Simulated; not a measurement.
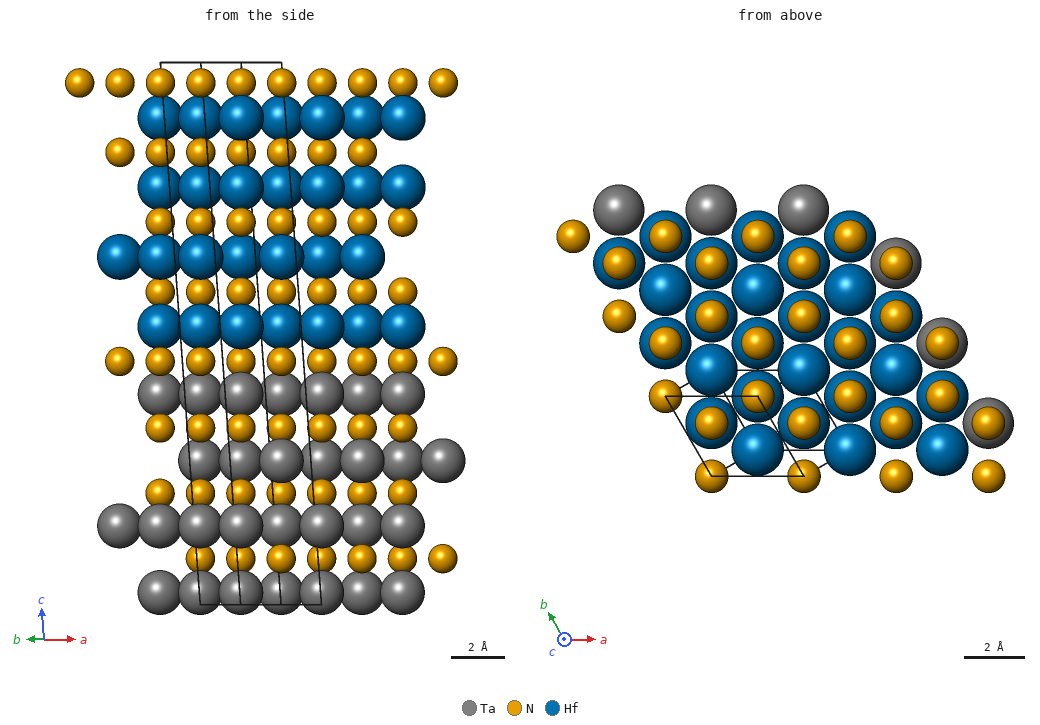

A spheres-only picture of a periodic stack of two materials, seen from the side and from above; the box is the simulation cell in a reduced setting, and 3×3 cells are drawn in the plane (a layer on the cell's face shows at both ends).

### What is joined to what, and on which faces?

TaN (1 1 1) (Fm-3m, 8 atoms) and HfN (1 1 1) (Fm-3m, 8 atoms).

### Give the in-plane cell and the period of the stack.

The in-plane vectors are 3.09 and 3.09 Å long, those of TaN, to which HfN is strained; the stack repeats after 20.8 Å.

The atoms and the stacking vector were relaxed with DFT PBEsol, scalar-relativistic, plane waves, PAW, the in-plane cell held. The two parents, named as they started, are listed structures, not always the stable forms, and thin layers can change their stacking on relaxation.

A run of the PBEsol cell relaxation behind this (16 atoms in its input) needed 13 min of wall time on 2 threads of Arm Neoverse V2, with a peak memory of 1.5 GiB. The host was shared, so the time is rough. The program was a development build.
